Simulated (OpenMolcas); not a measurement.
**OH (SMILES [OH]), step by step**

We compute a series of 9 runs (ROHF/pcseg-0, CASSCF(7,5)/pcseg-0, CASPT2(7,5)/pcseg-0, CASPT2[IPEA 0](7,5)/pcseg-0, SC-NEVPT2(7,5)/pcseg-0, PC-NEVPT2(7,5)/pcseg-0, MC-PDFT[tPBE](7,5)/pcseg-0, MRCI(7,5)/pcseg-0, and more) of OH. 

Program for the calculation: OpenMolcas 26.06.

**What is known from experiment.**

The best established values for the free radical concern the A ²Σ⁺–X ²Π transition. Comb-referenced laser-induced fluorescence on a cold molecular beam puts the v = 0 origin of A at 971954529.2 MHz for ¹⁶OH and at 973940524.8 MHz for ¹⁶OD, the latter with errors of 0.021 and 0.062 MHz [1]. These are origins of an effective Hamiltonian written in N². The stretch is softer in A than in X, so zero-point energy lowers the origin by roughly 280 cm⁻¹ in OH and 200 cm⁻¹ in OD relative to the difference between the potential minima.

For OD, a fit to earlier term values gives 32528.873 cm⁻¹, counted from the lowest X level [2]. This is about 42 cm⁻¹ above the beam value because the zero of energy differs.

The rotational constants of A (v = 0) are 508601.5809 ± 0.0053 MHz for OH and 271124.841 ± 0.013 MHz for OD [1]. For X (v = 0), a global fit from earlier work gives 555661.4693 and 296158.6891 MHz [1], while another set based on earlier data has 18.5504 and 9.8831 cm⁻¹ [2]. The two OH values differ by about 0.016 cm⁻¹, probably through the form of the Hamiltonian. The spin-orbit constant of X in OH, also from earlier data, is −139.0746 cm⁻¹ [2].

Hyperfine constants of A (v = 0) come from fits that join the beam lines to earlier splittings. For the proton, b_F is 772.077 ± 0.026 MHz and c is 161.732 ± 0.068 MHz; for the deuteron they are 118.468 ± 0.020 and 24.863 ± 0.056 MHz, with eQq₀ = 0.277 ± 0.026 MHz [1]. The ratios of H to D, near 6.5, are those expected from the nuclear moments.

The D ²Σ⁻ state was measured by vacuum-ultraviolet Fourier-transform absorption in discharges through water vapour and helium. Counted from the lowest X level, its v = 0 and v = 1 origins are 81798.3457 ± 0.0084 and 84361.745 ± 0.033 cm⁻¹ in OH, and 81904.8700 ± 0.0092 and 83813.5024 ± 0.0059 cm⁻¹ in OD [2]. The vibrational intervals are thus 2563.40 and 1908.63 cm⁻¹. In OD, B is 8.22893 ± 0.00045 cm⁻¹ for v = 0 and 8.0568 ± 0.0059 cm⁻¹ for v = 1 [2].

Matrix values are less direct. The OH stretch lies at 3548.5 cm⁻¹ in irradiated, carbon-doped solid argon at 10 K [4]. A harmonic frequency for the free radical should be roughly 190 cm⁻¹ higher, mostly through anharmonicity, with some 20 cm⁻¹ due to the matrix. In solid neon at 7 K, OH from photolysed trace water shows sharp lines at 308 and 283 nm [3], which match the 0–0 and 1–0 bands of A–X.

The most doubtful value for structural comparison is B = 15.201 ± 0.014 cm⁻¹ for D (v = 0) in OH, a locally perturbed level fitted with higher-order terms [2]. It is about two per cent below what mass scaling from OD gives.

Sources

[1] "Precision spectra of $A\, ^2\Sigma^+,v'=0 \leftarrow X\, ^2\Pi_{3/2},v''=0,J''=3/2$ transitions in $^{16}$OH and $^{16}$OD" (2018, arXiv:1805.10194)
[2] "High-resolution one-photon absorption spectroscopy of the $D\,{}^2\Sigma^- \leftarrow X\,{}^2\Pi$ system of radical OH and OD" (2017, arXiv:1709.02509)
[3] "Can neutral and ionized PAHs be carriers of the UV extinction bump and the diffuse interstellar bands?" (2011, arXiv:1108.2972)
[4] "Laboratory experiments on the low temperature formation of carbonaceous grains in the ISM" (2017, arXiv:1710.08445)

This is context; the session makes no direct comparison.

**1. The structure to begin with**

The species is OH (2 atoms), meant as a doublet with charge 0. SMILES: `[OH]`. The O1–H2 distance was set to 1.445 Å, away from the relaxed value.

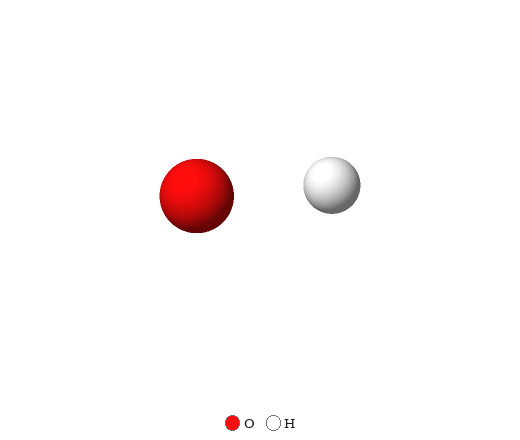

Viewed from a chosen angle; oxygen red, hydrogen white.

**2. The energy at ROHF/pcseg-0 (run 1)**

File step1.inp:

```
&GATEWAY
BasLib=$CurrDir
Coord
2
angstrom
O        0.823558      -0.263666       0.424869
H       -0.411770       0.131830      -0.212430
Basis=pcseg-0
Group=NoSym
&SEWARD
&SCF
UHF
Spin=2
PrOrbitals=1 1
&RASSCF
FileOrb=$Project.UnaOrb
Spin=2
Nactel=1 0 0
Inactive=4
Ras2=1
OutOrbitals=Canonical
OrbListing=Nothing
```

The basis set pcseg-0 is read from a file made from the Basis Set Exchange's data (not shown).

Command:

```sh
export MOLCAS_MEM=1860
pymolcas step1.inp > step1.log
```

Standard output:

```text
--- Start Module: gateway ---
[...]
--- Stop Module: gateway /rc=_RC_ALL_IS_WELL_ ---
[...]
      Basis functions           11
[...]
--- Start Module: scf ---
[...]
       Convergence after  30 Iterations
[...]
::    Total SCF energy                                -75.0992335396
[...]
      Total spin, S                                     0.6979871379
[...]
--- Stop Module: scf /rc=_RC_ALL_IS_WELL_ ---
[...]
--- Start Module: rasscf ---
[...]
      Number of active orbitals                  1
[...]
      Spin quantum number                      0.5
[...]
      Active orbitals                            1
[...]
      Number of CSFs                             1
[...]
      Number of root(s) required                 1
[...]
      Convergence after  9 iterations
[...]
      printout of CI-coefficients larger than  0.05 for root  1
      energy=     -75.080473
      conf/sym  1     Coeff  Weight
             1  u   1.00000 1.00000
      Natural orbitals and occupation numbers for root  1
      sym 1:   1.000000
      ************************************************************************************************************************
      *                                                    Final results                                                     *
[...]
::    RASSCF root number  1 Total energy:    -75.08047340
[...]
      Total electronic charge=    9.000000
      Total            charge=   -0.000000
[...]
      Dipole Moment (debye):
      Origin of the operator (angstrom)=    0.7503   -0.2402    0.3871
                   X= -1.7095E+00               Y=  5.4729E-01               Z= -8.8190E-01           Total=  1.9999E+00
      Quadrupole Moment (debye*angstrom):
[...]
--- Stop Module: rasscf /rc=_RC_ALL_IS_WELL_ ---
[...]
```

Wall time 4.8 s (1 thread of Intel Xeon Platinum 8259CL at 2.50GHz (Skylake/Cascade Lake), shared host); peak memory 0.37 GiB.

**3. The energy at CASSCF(7,5)/pcseg-0 (run 2)**

File step2.inp:

```
&GATEWAY
BasLib=$CurrDir
Coord
2
angstrom
O        0.823558      -0.263666       0.424869
H       -0.411770       0.131830      -0.212430
Basis=pcseg-0
Group=NoSym
&SEWARD
&RASSCF
FileOrb=$CurrDir/step1.RasOrb
Spin=2
Nactel=7 0 0
Inactive=1
Ras2=5
OrbListing=Nothing
```

The basis set pcseg-0 is read from a file made from the Basis Set Exchange's data (not shown).

Command:

```sh
export MOLCAS_MEM=1860
pymolcas step2.inp > step2.log
```

Standard output:

```text
--- Start Module: gateway ---
[...]
--- Stop Module: gateway /rc=_RC_ALL_IS_WELL_ ---
--- Start Module: seward ---
[...]
      Basis functions           11
--- Stop Module: seward /rc=_RC_ALL_IS_WELL_ ---
[...]
--- Start Module: rasscf ---
[...]
      Number of active orbitals                  5
[...]
      Spin quantum number                      0.5
[...]
      Active orbitals                            5
[...]
      Number of CSFs                            40
[...]
      Number of root(s) required                 1
[...]
      Convergence after  8 iterations
[...]
      printout of CI-coefficients larger than  0.05 for root  1
      energy=     -75.138114
      conf/sym  11111     Coeff  Weight
             1  222u0  -0.95892 0.91952
             8  2u2du  -0.10482 0.01099
             9  2u2ud  -0.06049 0.00366
            22  202u2  -0.25519 0.06512
      Natural orbitals and occupation numbers for root  1
      sym 1:   1.999141   1.855090   1.999580   1.000000   0.146189
      ************************************************************************************************************************
      *                                                    Final results                                                     *
[...]
::    RASSCF root number  1 Total energy:    -75.13811380
[...]
      Total electronic charge=    9.000000
      Total            charge=   -0.000000
[...]
      Dipole Moment (debye):
      Origin of the operator (angstrom)=    0.7503   -0.2402    0.3871
                   X= -1.0887E+00               Y=  3.4855E-01               Z= -5.6165E-01           Total=  1.2737E+00
      Quadrupole Moment (debye*angstrom):
[...]
--- Stop Module: rasscf /rc=_RC_ALL_IS_WELL_ ---
[...]
```

Run time: 4.2 s. Hardware: 1 thread of Intel Xeon Platinum 8259CL at 2.50GHz (Skylake/Cascade Lake), shared host; peak memory 0.37 GiB.

Runs 3 to 8 aren't shown in full; the table further down has their settings and results.

**4. A single-point energy at MRACPF(7,5)/pcseg-0 (run 9)**

File step9.inp:

```
&GATEWAY
 BasLib
 $CurrDir
 Coord
 2
 angstrom
 O        0.823558      -0.263666       0.424869
 H       -0.411770       0.131830      -0.212430
 Basis
 pcseg-0
 Group
 NoSym

&SEWARD

&RASSCF
 FileOrb
 $CurrDir/step2.RasOrb
 Spin
 2
 Nactel
 7 0 0
 Inactive
 1
 Ras2
 5
 OrbListing
 Nothing

&MOTRA
 LumOrb
 Frozen
 1

&GUGA
 Electrons
 7
 Spin
 2
 Inactive
 0
 Active
 5
 CIAll
 1

&MRCI
 ACPF
```

The basis set pcseg-0 is read from a file made from the Basis Set Exchange's data (not shown).

Command:

```sh
export MOLCAS_MEM=1860
pymolcas step9.inp > step9.log
```

Standard output:

```text
--- Start Module: gateway ---
[...]
--- Stop Module: gateway /rc=_RC_ALL_IS_WELL_ ---
[...]
      Basis functions           11
[...]
      Number of active orbitals                  5
[...]
      Spin quantum number                      0.5
[...]
      Active orbitals                            5
[...]
      Number of CSFs                            40
[...]
      Number of root(s) required                 1
[...]
      Convergence after  4 iterations
[...]
      printout of CI-coefficients larger than  0.05 for root  1
      energy=     -75.138114
      conf/sym  11111     Coeff  Weight
             1  222u0  -0.95892 0.91952
             8  2u2du  -0.10482 0.01099
             9  2u2ud  -0.06049 0.00366
            22  202u2  -0.25520 0.06512
      Natural orbitals and occupation numbers for root  1
      sym 1:   1.999141   1.855089   1.999580   1.000000   0.146190
      ************************************************************************************************************************
      *                                                    Final results                                                     *
[...]
::    RASSCF root number  1 Total energy:    -75.13811380
[...]
      Dipole Moment (debye):
      Origin of the operator (angstrom)=    0.7503   -0.2402    0.3871
                   X= -1.0887E+00               Y=  3.4855E-01               Z= -5.6165E-01           Total=  1.2737E+00
      Quadrupole Moment (debye*angstrom):
[...]
      *** WARNING: Default frozen orbitals is overwritten by user input.
      *** Default values:   1
[...]
--- Start Module: guga ---
[...]
--- Stop Module: guga /rc=_RC_ALL_IS_WELL_ ---
--- Start Module: mrci ---
[...]
       USE THE DEFAULT ACPF G-VALUE GFAC=  0.28571428571428570
[...]
    MR ACPF CALCULATION.
[...]
            REFERENCE CI ENERGY:   -75.13811380
[...]
        ACPF CORRELATION ENERGY:    -0.07124808
                    ACPF ENERGY:   -75.20936187
[...]
      Total electronic charge=    9.000000
      Total            charge=    0.000000
[...]
  ACPF State   1     Total energy:    -75.20936187
[...]
--- Stop Module: mrci /rc=_RC_ALL_IS_WELL_ ---
[...]
```

Wall time 4.8 s (1 thread of Intel Xeon Platinum 8259CL at 2.50GHz (Skylake/Cascade Lake), shared host); peak memory 0.37 GiB.

**5. The series**

```csv
run,level,active rule,inactive,energy (Eh),dipole moment (D) of the reference,wall time
1,ROHF/pcseg-0,–,–,-75.080473,2.00,4.8 s
2,"CASSCF(7,5)/pcseg-0",full valence,1,-75.138114,1.27,4.2 s
3,"CASPT2(7,5)/pcseg-0",full valence,1,-75.203554,1.27,4.2 s
4,"CASPT2[IPEA 0](7,5)/pcseg-0",full valence,1,-75.204845,1.27,4.2 s
5,"SC-NEVPT2(7,5)/pcseg-0",full valence,1,-75.196278,1.27,4.2 s
6,"PC-NEVPT2(7,5)/pcseg-0",full valence,1,-75.197031,1.27,3.9 s
7,"MC-PDFT[tPBE](7,5)/pcseg-0",full valence,1,-75.362317,1.27,4.2 s
8,"MRCI(7,5)/pcseg-0",full valence,1,-75.208394,1.27,4.5 s
9,"MRACPF(7,5)/pcseg-0",full valence,1,-75.209362,1.27,4.8 s
```

**6. What came out**

```
                                                  quantity         value
                  run 9, MRACPF(7,5)/pcseg-0: total energy  -75.20936 Eh
run 9, MRACPF(7,5)/pcseg-0: dipole moment (CASSCF density)        1.27 D
```

**Reading.** Below the ROHF energy at the same shape and in the same basis (pcseg-0): CASSCF(7,5) -57.6 mEh; CASPT2(7,5) -123.1 mEh; CASPT2[IPEA 0](7,5) -124.4 mEh; SC-NEVPT2(7,5) -115.8 mEh; PC-NEVPT2(7,5) -116.6 mEh; MRCI(7,5) -127.9 mEh. Active-space methods hold only the correlation inside their space unless a perturbation or CI step follows. All runs together took 39 s, the longest 4.8 s.
